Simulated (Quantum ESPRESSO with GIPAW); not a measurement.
# Chemical-shift anisotropy of ¹⁹F in BaAlF₅

BaAlF₅ in the orthorhombic space group P2₁2₁2₁. Shieldings were computed by the GIPAW method with PBEsol in Quantum ESPRESSO, after the atoms had been relaxed in the given cell. A straight line, fitted to 14 measured shifts of other solids with a scatter of 7.1 ppm, turns shielding into shift; the zero is CFCl₃. The plot shows what one of the F sites, F(5), would give in a powder that doesn't spin, from the shielding tensor alone; couplings to other nuclei are left out, and 1.2 ppm of broadening is added. The tensor is scaled by the slope of the line, as the shift is.

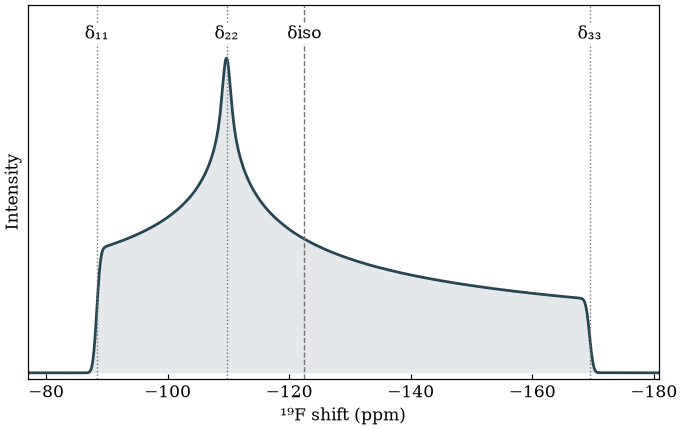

F(5) has one Al and two Ba at 1.78 to 2.69 Å. The pattern's two ends give δ₁₁ = −88.3 ppm and δ₃₃ = −169.4 ppm, its peak δ₂₂ = −109.7 ppm. The span is 81.1 ppm and the skew 0.47; the mean of the three, −122.5 ppm, is where the line stands under fast magic-angle spinning. NMR of BaAlF₅ has been measured on another structure (P2₁/c).

Measured cost of this study's runs, whether or not they are used above (PBEsol, BaAlF5, 28 atoms, k-mesh 3×3×1, cutoff 55 Ry), all on 4 MPI ranks of Arm Neoverse V1, shared host:

| program | run | wall time |
| --- | --- | --- |
| Quantum ESPRESSO's pw.x | SCF | 2.3 min |
| Quantum ESPRESSO's gipaw.x | NMR shieldings | 28 min |

Each time is that of one step. Some steps read the files of earlier runs, which need not all be listed here.

[This study's Quantum ESPRESSO runs used a patched development version (8.0dev).]
